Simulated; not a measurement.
# The crystal structure of CdPS₃

CdPS₃ (space group C2/m, No. 12), a = 6.112 Å, b = 10.588 Å, c = 6.715 Å and β = 107.3°. This is the relaxed structure, by LDA.

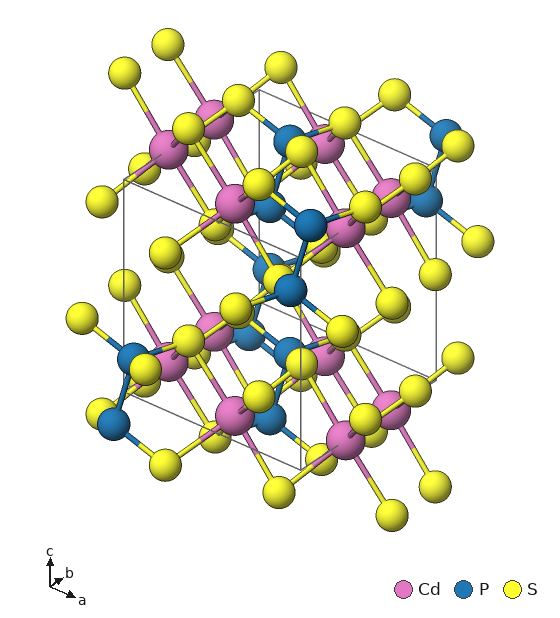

The frame is the conventional cell. Atoms beyond the cell are drawn where they complete the neighbours of those inside.

## Exercises

1. How many S atoms surround each Cd, and how are they arranged?
2. How many P or S atoms surround each P, and how are they arranged?
3. And seen from S: to which atoms is it bound?

## Answers

1. Six S, at the corners of a distorted octahedron, 2.67–2.68 Å away.
2. Three S and one P, at the corners of a distorted tetrahedron, three at 2.03 Å and one at 2.23 Å.
3. To two Cd and one P.

Measured cost: 2.9 min on 4 threads of Intel Xeon at 2.50GHz (Skylake/Cascade Lake), shared host (cell relaxation, LDA, CdPS3, 10 atoms, k-mesh 6×6×4, cutoff 420 eV).
